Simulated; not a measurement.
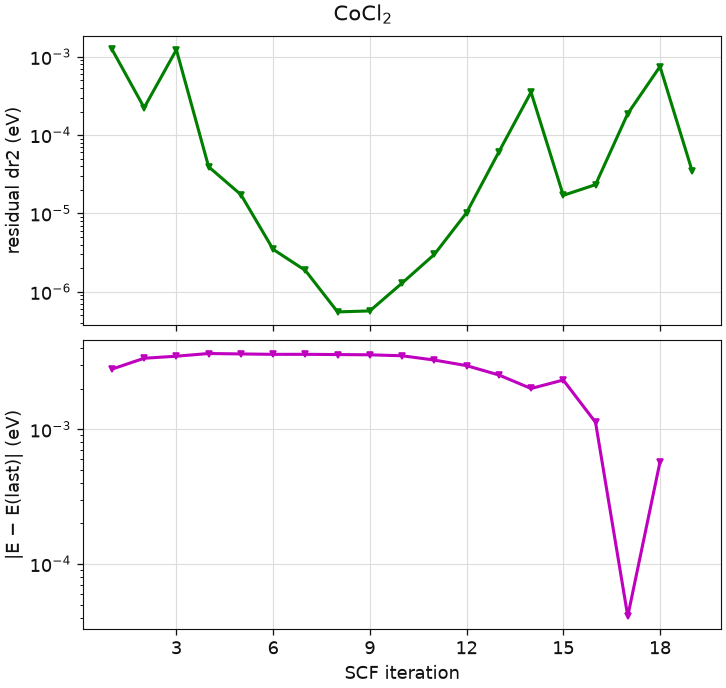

Convergence history. SCF iterations of a calculation: density residual dr2, distance of the Harris–Foulkes energy from its last value. The run: CoCl$_{2}$ (R-3m, 3 atoms in the cell), by DFT LDA, spin-orbit coupling, plane waves, PAW; cutoff 420 eV, 12×12×12 k-mesh, Gaussian smearing of 0.05 eV. The run starts from the density of an earlier run.

It did not finish: the time limit cut it off after 19 iterations. The residual wanders between about 1.7 × 10⁻⁵ and 8 × 10⁻⁴ over the last 7 steps, with no lasting fall. The residual starts near 1.2 × 10⁻³ and ends near 3 × 10⁻⁵ eV.

Time and hardware: the LDA single point with spin-orbit coupling behind this was stopped at its time limit after 3 min of wall time on 4 threads of Arm Neoverse V2. Shared host; development build.
